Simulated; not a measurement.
## Run report: CN2S2, single-point calculation

The run: single-point calculation of CN2S2, SMILES N#N.S=C=S. Method and program: RKS PBE0-D4/def2-TZVPPD.

The geometry: rigid move from PBE0-D4/def2-TZVP.

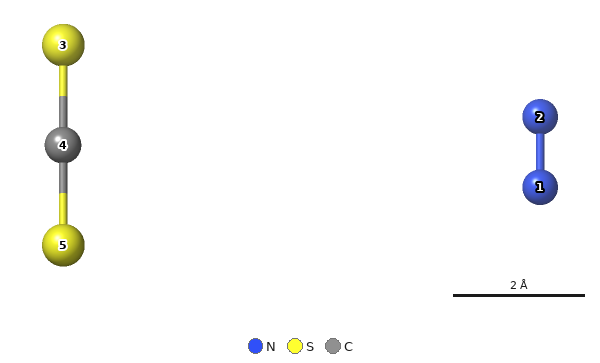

**Figure 1.** The input geometry (ball-and-stick view, seen on its broad side; atoms are numbered from 1 in the order of the input). Bond lengths as drawn: C–S 1.55 Å and N–N 1.09 Å.

Input file
```yaml
crystal:
  periodic: [false, false, false]
  atoms:
    - {symbol: N, position_ang: [-0.354601, -0.330091, -2.183609]}
    - {symbol: N, position_ang: [0.391179, 0.463822, -2.153190]}
    - {symbol: S, position_ang: [1.015366, 0.968045, 5.235781]}
    - {symbol: C, position_ang: [-0.043840, -0.160286, 5.197915]}
    - {symbol: S, position_ang: [-1.102948, -1.288256, 5.148372]}
basis:
  gaussian: {orbitals: "def2-TZVPPD.json"}
hamiltonian: {xc: pbe0, dispersion: d4}
output: {orbitals: {seedname: orbitals}}
```

Launched with:
```bash
dft run in.yaml --threads 4 --pin off --events-out ev --progress --plain --max-ram 9574MiB
```

The program's output
```
Functional definition: PBE0
  name "PBE0"
  cite "Adamo & Barone, J. Chem. Phys. 110, 6158 (1999) doi:10.1063/1.478522"
  cite "Perdew, Burke & Ernzerhof, Phys. Rev. Lett. 77, 3865 (1996) doi:10.1103/PhysRevLett.77.3865"
  parent pbe
  parameter a = 0.25
  parameter kappa = 0.804
  parameter beta = 0.06672455060314922
  exchange = (1 - a)*pbe_x(kappa = kappa, mu = beta*pi^2/3) + a*exact_x
  correlation = pbe_c(beta = beta)
1244 factors; their error is unknown
mean field evaluation 1: about -25674.6235 eV, gradient 4.0e1 eV
mean field evaluation 2: about -25668.2810 eV, gradient 6.2e1 eV
mean field evaluation 4: about -25678.0393 eV, gradient 1.3e0 eV
mean field evaluation 8: about -25678.1182 eV, gradient 2.1e-2 eV
mean field -25678.11818042 eV, -943.6534378767 hartree, gradient 1.6e-5 eV, S^2 0.000000; 0 other end points of the search recorded, 0 dependent functions left out
reference -25678.11823562 eV, -943.6534399054 hartree; 26, 26 occupied and 187, 187 virtual orbitals, 1244 factors
Total energy: -25678.19091011 eV, -943.6561106436 hartree
```

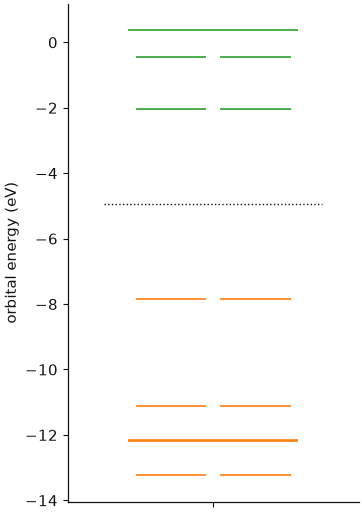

**Figure 2.** Orbital energies near the frontier; the dotted line parts filled from empty levels, and levels within 0.02 eV of each other stand side by side. Highest filled −7.85 eV, lowest empty −2.05 eV, 5.80 eV apart.

Results in brief

| quantity | value |
| --- | --- |
| outcome | converged |
| total energy | −25678.1909 eV |
| mean-field energy | −25678.1182 eV |
| dispersion energy | −0.0727 eV |
| SCF solution under orbital rotations | stable |
| HOMO | −7.85 eV |
| LUMO | −2.05 eV |
| hardware | 4 threads of Intel Xeon, 31 GiB of memory available, shared host |
| wall time | 1.1 s (CPU time 3.7 s) |
| peak memory | 0.45 GiB |
